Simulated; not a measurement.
## TaCu$_{3}$Te$_{4}$: single-point calculation

- system: TaCu$_{3}$Te$_{4}$ (P-43m, 8 atoms in the cell)
- method: DFT, PBE, plane waves, PAW, no spin polarisation

The structure derives from a Materials Project entry. The geometry comes from this level: r2SCAN. It belongs to a series of runs on one base structure; here: low cutoff and coarse mesh. Figures and captions count atoms from 1; the log counts them from 0 in places.

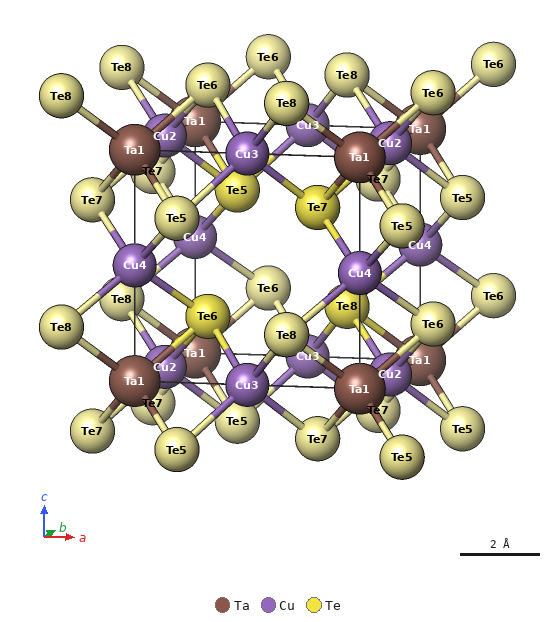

Fig. 1: The structure (ball-and-stick view of the cell of the calculation, seen slightly off an axis; neighbours outside the cell are drawn fainter; atoms are numbered from 1 in the order of the input). An atom can appear more than once, as a periodic image. Near neighbours in the periodic cell (some may lie outside the picture): Ta has 4 Te at 2.65 Å; Cu has 4 Te at 2.60 Å; Te has 3 Cu at 2.60 Å and 1 Ta at 2.65 Å.

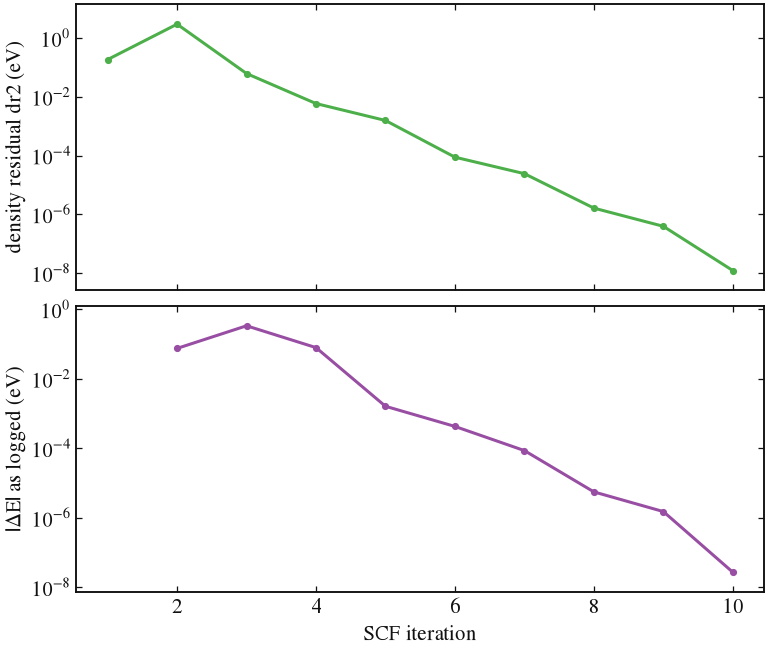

Fig. 2: Convergence of the self-consistent field: density residual dr2 and size of the energy change against the SCF iteration. The residual comes down, with one marked jump up, by a factor of about 15, at step 2.

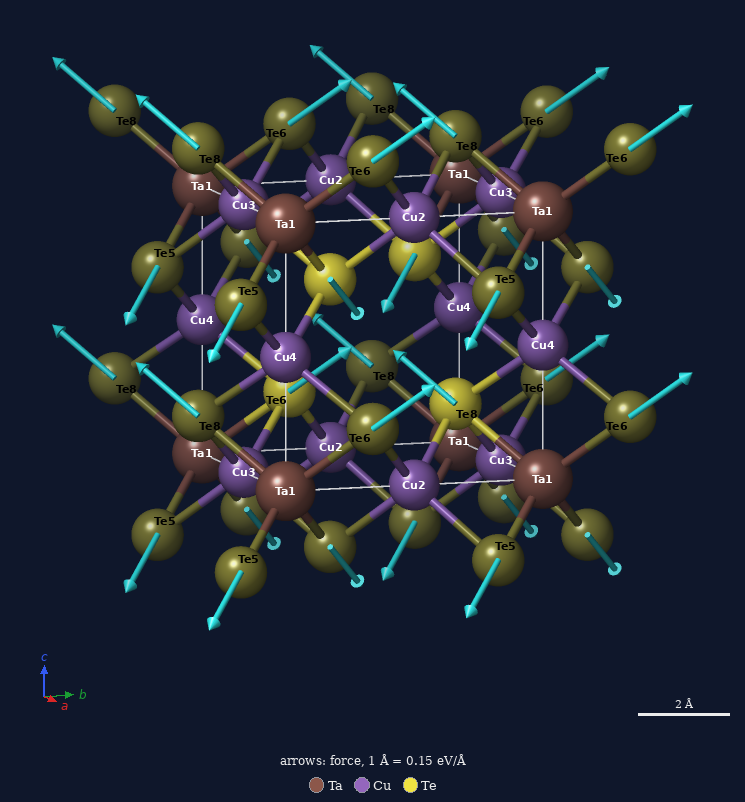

Fig. 3: Forces on the atoms as teal arrows (ball-and-stick view of the cell of the calculation, seen slightly off an axis; neighbours outside the cell are drawn fainter; atoms are numbered from 1 in the order of the input). The largest act on all 4 Te atoms (0.28 eV/Å). The geometry is not a stationary point of this energy.

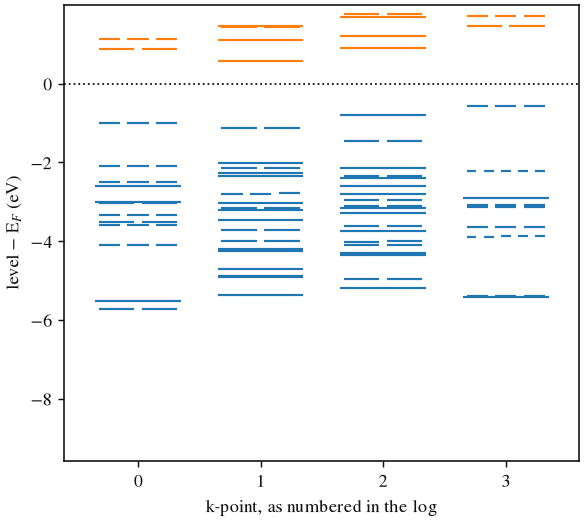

Fig. 4: Kohn–Sham levels near the Fermi level (dotted) at the few k-points that the log prints; levels within 0.02 eV of each other stand side by side. Among these points the highest filled and lowest empty levels are 1.15 eV apart, which is the gap on the mesh.

These pictures come from the run below.

Input
```yaml
crystal:
  lattice:
    - [5.9615458656, 0.0, 0.0]
    - [0.0, 5.9615458656, 0.0]
    - [0.0, 0.0, 5.9615458656]
  atoms:
    - { symbol: Ta, position: [0.0, 0.0, 0.0] }
    - { symbol: Cu, position: [0.0, 0.5, 0.0] }
    - { symbol: Cu, position: [0.5, 0.0, 0.0] }
    - { symbol: Cu, position: [0.0, 0.0, 0.5] }
    - { symbol: Te, position: [0.256413262, 0.743586738, 0.743586738] }
    - { symbol: Te, position: [0.256413262, 0.256413262, 0.256413262] }
    - { symbol: Te, position: [0.743586738, 0.256413262, 0.743586738] }
    - { symbol: Te, position: [0.743586738, 0.743586738, 0.256413262] }
kpoints:
  mp_grid: { grid: [2, 2, 2] }
  band_path:
    path:
      - [0.0, 0.0, 0.0]
      - [0.0, 0.5, 0.0]
      - [0.5, 0.5, 0.0]
      - [0.5, 0.5, 0.5]
      - [0.0, 0.0, 0.5]
      - [0.5, 0.5, 0.2]
    npoints: 1
hamiltonian:
  xc: pbe
scf:
  occupations: { method: fermi_dirac, width: 0.02 }
  n_extra_bands: 6
output:
  forces: true
  stress: true
  eigenvalues: true
basis:
  ecutwfc: 260
```

Launch command:
```bash
dft run input.yaml --threads 2 --pin off --max-ram 3686MiB --backend cpu --events-out ev --progress --plain --runs-dir out
```

The program's output
```
Warning: basis.ecutwfc = 260 eV is below the records' recommended 420 eV, and the density's cutoff is lower with it unless basis.ecutrho_ratio is high enough to keep the records' density cutoff: compare with a run at a higher cutoff
scf.n_extra_bands = 6 over 67 filled bands (N_el = 134.0): the run solves 73 bands
Engine: dft, aarch64-unknown-linux-gnu
Pseudopotentials: kind: paw
Pseudopotential: Ta, paw, valence charge 13, recommended cutoff 420 eV (normal), Ta.paw
Pseudopotential: Cu, paw, valence charge 19, recommended cutoff 420 eV (normal), Cu.paw
Pseudopotential: Te, paw, valence charge 16, recommended cutoff 420 eV (normal), Te.paw
Functional definition: PBE
  parameter kappa = 0.804
  parameter beta = 0.06672455060314922
  exchange = pbe_x(kappa = kappa, mu = beta*pi^2/3)
  correlation = pbe_c(beta = beta)
Crystal: 8 atoms, lattice volume = 211.874 Å³
Basis set: ecut = 260 eV, 2007 PW (Γ), exchange–correlation on 64×64×64 points (8 copies of the dense FFT grid, shifted against one another)
Bands: 73, of which v1, the nominal top of the filled ones, is band 67 counted from 1 (66 counted from 0)
Symmetry: 24 space group operations
Space group: P-43m (ITA 215), of the structure as read, at distance tolerance 6.0e-5 Å
k-points: 4 of 8
Non-local potential: Ta, projectors of the file, l = 0: 3, l = 1: 2, l = 2: 2, l = 3: 1
Non-local potential: Cu, projectors of the file, l = 0: 3, l = 1: 2, l = 2: 3, l = 3: 1
Non-local potential: Te, projectors of the file, l = 0: 2, l = 1: 2, l = 2: 2, l = 3: 2
PAW form: soft (Blöchl's): semilocal exchange-correlation on the pseudo side does not see the compensation charge
PAW one-centre angular grid: Ta, 590 points (default); XC on 64 Gauss nodes
PAW one-centre angular grid: Cu, 590 points (default); XC on 64 Gauss nodes
PAW one-centre angular grid: Te, 590 points (default); XC on 64 Gauss nodes
Initial density: superposition of atomic densities (neutral atoms: chi_scale 0, normalization atom), corrected by the library's trained network
Initial wavefunctions: pseudopotential atomic-orbital guess
Functional: x = pbe(κ = 0.804, μ = 0.2195149727645171), c = pbe(β = 0.06672455060314922)
SCF iter   1: F=—  HF=-57722.947786 eV  |F-HF|=—  |Δ(HF+E_count)|=         —  Δρ=1.53e-2  dr2=1.85e-1  ethr=1.77e-3  ⟨swp⟩=6.0  Hψ=1076  notcnv=0
preconditioner: auto → Resta (q_TF=auto, 2.528 Å⁻¹)  ε∞=12.6  [insulator: Δε(μ)=1.139 eV  Ē_g=5.900 eV  σ=0.020 eV  W_gap=1.00  n_scr=56 (ndim 8)  ℏωp=20.1 eV  f_vac=0.124  D(μ)=0.00/eV (n_scr^D=0)  ε∞_Penn≈12.6]
SCF iter   2: F=—  HF=-57722.872733 eV  |F-HF|=—  |Δ(HF+E_count)|=   7.51e-2  Δρ=4.53e-2  dr2=2.97e0  ethr=1.38e-4  ⟨swp⟩=3.0  Hψ=747  notcnv=0  defer=4
SCF iter   3: F=—  HF=-57722.536710 eV  |F-HF|=—  |Δ(HF+E_count)|=   3.36e-1  Δρ=5.39e-3  dr2=6.18e-2  ethr=1.38e-4  ⟨swp⟩=2.8  Hψ=654  notcnv=0  defer=4
SCF iter   4: F=—  HF=-57722.457594 eV  |F-HF|=—  |Δ(HF+E_count)|=   7.91e-2  Δρ=2.75e-3  dr2=5.88e-3  ethr=4.61e-5  ⟨swp⟩=2.0  Hψ=564  notcnv=0  defer=4
SCF iter   5: F=—  HF=-57722.459216 eV  |F-HF|=—  |Δ(HF+E_count)|=   1.62e-3  Δρ=9.69e-4  dr2=1.56e-3  ethr=4.39e-6  ⟨swp⟩=2.0  Hψ=574  notcnv=0  defer=4
SCF iter   6: F=—  HF=-57722.459642 eV  |F-HF|=—  |Δ(HF+E_count)|=   4.26e-4  Δρ=1.47e-4  dr2=8.78e-5  ethr=1.16e-6  ⟨swp⟩=2.0  Hψ=392  notcnv=0  defer=4
SCF iter   7: F=—  HF=-57722.459556 eV  |F-HF|=—  |Δ(HF+E_count)|=   8.59e-5  Δρ=9.38e-5  dr2=2.41e-5  ethr=6.55e-8  ⟨swp⟩=2.0  Hψ=412  notcnv=0  defer=4
SCF iter   8: F=—  HF=-57722.459562 eV  |F-HF|=—  |Δ(HF+E_count)|=   5.56e-6  Δρ=2.49e-5  dr2=1.62e-6  ethr=1.80e-8  ⟨swp⟩=2.0  Hψ=411  notcnv=0  defer=4
SCF iter   9: F=—  HF=-57722.459563 eV  |F-HF|=—  |Δ(HF+E_count)|=   1.51e-6  Δρ=1.41e-5  dr2=3.89e-7  ethr=1.21e-9  ⟨swp⟩=2.0  Hψ=412  notcnv=0  defer=4
SCF iter  10: F=-57722.459563 eV  HF=-57722.459563 eV  |F-HF|=5.24e-10  |Δ(HF+E_count)|=   2.71e-8  Δρ=2.58e-6  dr2=1.21e-8  ethr=7.46e-11  ⟨swp⟩=8.2  Hψ=1011  notcnv=0
SCF 1 converged in 10 iterations: F = -57722.459563 eV  dr2 = 1.21e-8
  greatest PAW one-centre occupation: 1.005 electrons in one spin orbital (limit 2), on the Te atom at site 5 (counted from 0), in its partial waves of l = 2
NSCF: frozen V_eff on 6 k-points
SCF converged after 10 iterations
Free energy (F): -57722.459563 eV
Harris-Foulkes:  -57722.459563 eV  (|F-HF|=5.24e-10)
Internal energy: -57722.459563 eV  (E = F + TS)
E sigma→0 (E₀):  -57722.459563 eV
Fermi energy:    9.703956 eV
--- Per-component energies (eV) ---
  E_band       = -2756.920086
  E_kinetic    = 2011.344719
  E_local      = -24596.490204  (includes V_loc(G=0)·N_el)
  E_nonlocal   = 54.045883
  E_hartree    = 11975.483757
  E_xc         = -982.167120
  E_vxc        = -964.117406  (∫ρ·V_xc dr)
  E_paw        = -32141.758355  (= ΣΔE_a)
  E_vpaw       = -3212.598492  (= ΣTr[D̂ρ^β])
  E_aug_tail   = -0.057635  (compensation charges beyond the density's cutoff)
  E_ewald      = -14042.860608
  E_smearing   = -0.000000  (= −TS)
  E_closure    = -0.000000  (closes the sum)
  Σ components = -57722.459563   (vs F -57722.459563, Δ=0.00e0)
--- Forces (eV/Å), atoms counted from 1 ---
  atom   1  Ta    -0.00000000     0.00000000    -0.00000000
  atom   2  Cu     0.00000000     0.00000000    -0.00000000
  atom   3  Cu     0.00000000     0.00000000     0.00000000
  atom   4  Cu     0.00000000     0.00000000     0.00000000
  atom   5  Te     0.16434745    -0.16434745    -0.16434745
  atom   6  Te     0.16434745     0.16434745     0.16434745
  atom   7  Te    -0.16434745     0.16434745    -0.16434745
  atom   8  Te    -0.16434745    -0.16434745     0.16434745
  max |Σ_I F_I| component: 5.55e-17 eV/Å
--- Stress (GPa, compression-positive) ---
        2.229038       0.000000       0.000000
        0.000000       2.229038       0.000000
        0.000000       0.000000       2.229038
  P = ⅓ Tr σ = 2.2290 GPa (22.290 kbar)
--- Band table (eV) ---
  k-point 0: bands = ["-103.5359", "-103.5020", "-103.5020", "-60.9068", "-60.9068", "-60.9068", "-60.8559", "-60.8559", "-60.8559", "-60.8496", "-60.8496", "-60.8496", "-59.1371", "-27.5888", "-27.5888", "-27.5888", "-27.5729", "-27.5729", "-27.5535", "-27.5512", "-27.5512", "-27.5512", "-27.5449", "-27.5449", "-27.5424", "-27.5424", "-27.5424", "-27.5286", "-27.5286", "-27.5286", "-27.5169", "-27.5169", "-27.5169", "-25.6208", "-25.6208", "-25.6208", "-2.9140", "-1.5749", "-1.5749", "-1.5749", "3.9690", "3.9690", "4.1733", "5.5992", "5.5992", "5.5992", "6.1182", "6.1182", "6.1182", "6.1846", "6.1846", "6.3691", "6.3691", "6.3691", "6.6773", "6.6773", "6.7089", "7.0999", "7.1974", "7.1974", "7.1974", "7.6004", "7.6004", "7.6004", "8.6914", "8.6914", "8.6914", "10.5762", "10.5762", "10.8253", "10.8253", "10.8253", "11.7400"]
  k-point 1: bands = ["-103.5294", "-103.5217", "-103.5142", "-60.9123", "-60.9080", "-60.9080", "-60.8751", "-60.8596", "-60.8596", "-60.8594", "-60.8594", "-60.8524", "-59.1371", "-27.5838", "-27.5756", "-27.5741", "-27.5719", "-27.5719", "-27.5682", "-27.5682", "-27.5614", "-27.5614", "-27.5575", "-27.5571", "-27.5571", "-27.5425", "-27.5418", "-27.5418", "-27.5391", "-27.5353", "-27.5344", "-27.5344", "-27.5331", "-25.6231", "-25.6214", "-25.6214", "-2.4739", "-2.1560", "-1.5715", "-1.5715", "4.3337", "4.7996", "4.8304", "4.9903", "5.4521", "5.5043", "5.7003", "5.7003", "5.9951", "5.9951", "6.2313", "6.5007", "6.5214", "6.5214", "6.5500", "6.5561", "6.6651", "6.9051", "6.9051", "6.9198", "7.3534", "7.4299", "7.5541", "7.5541", "7.6825", "8.5879", "8.5879", "10.2774", "10.8175", "11.1333", "11.1333", "11.1758", "13.2802"]
  k-point 2: bands = ["-103.5101", "-103.5095", "-103.5095", "-60.9096", "-60.8982", "-60.8961", "-60.8614", "-60.8546", "-60.8546", "-60.8498", "-60.8498", "-60.8479", "-59.1370", "-27.5729", "-27.5729", "-27.5703", "-27.5626", "-27.5621", "-27.5615", "-27.5615", "-27.5581", "-27.5581", "-27.5496", "-27.5492", "-27.5377", "-27.5349", "-27.5349", "-27.5349", "-27.5329", "-27.5285", "-27.5213", "-27.5192", "-27.5192", "-25.6213", "-25.6213", "-25.6200", "-2.1395", "-1.9221", "-1.9221", "-1.8204", "4.5180", "4.7418", "4.7418", "5.3528", "5.4082", "5.6050", "5.6050", "5.6872", "5.7048", "5.9579", "6.0867", "6.0867", "6.4167", "6.5556", "6.6081", "6.6081", "6.7440", "6.7440", "6.9040", "7.0984", "7.3030", "7.3658", "7.3658", "7.5706", "8.2554", "8.2554", "8.8985", "10.6167", "10.9121", "11.4021", "11.4621", "11.4621", "13.4332"]
  k-point 3: bands = ["-103.5107", "-103.5107", "-103.5107", "-60.9054", "-60.9054", "-60.8953", "-60.8571", "-60.8571", "-60.8571", "-60.8503", "-60.8503", "-60.8503", "-59.1370", "-27.5695", "-27.5695", "-27.5695", "-27.5635", "-27.5635", "-27.5635", "-27.5556", "-27.5556", "-27.5556", "-27.5462", "-27.5462", "-27.5395", "-27.5374", "-27.5374", "-27.5324", "-27.5324", "-27.5324", "-27.5262", "-27.5262", "-27.5262", "-25.6212", "-25.6212", "-25.6212", "-1.9808", "-1.9004", "-1.9004", "-1.9004", "4.2764", "4.3025", "4.3025", "4.3025", "5.8152", "5.8152", "5.8351", "5.8351", "5.8351", "6.0619", "6.0619", "6.0619", "6.5621", "6.5621", "6.5621", "6.6331", "6.6331", "6.6331", "6.7879", "7.4851", "7.4851", "7.4886", "7.4886", "7.4886", "9.1306", "9.1306", "9.1306", "11.1776", "11.1776", "11.4290", "11.4290", "11.4290", "12.8407"]
```

Summary

- outcome: converged
- space group (tolerance 0.01 Å): P-43m (215)
- electrons treated: 134
- free energy: −57722.4596 eV
- Fermi energy: 9.704 eV
- gap on the k-point mesh: 1.15 eV
- pressure: 2.23 GPa
- largest force (length of the vector): 0.285 eV/Å
- hardware: 2 threads of Arm Neoverse N1, 24 GiB of memory available, shared host
- wall time: 5.5 s (CPU time 11 s)
- peak memory: 0.4 GiB

Notes

Warnings of the run: the cutoff is below the recommended one. Spin–orbit coupling is left out, which matters for Ta.
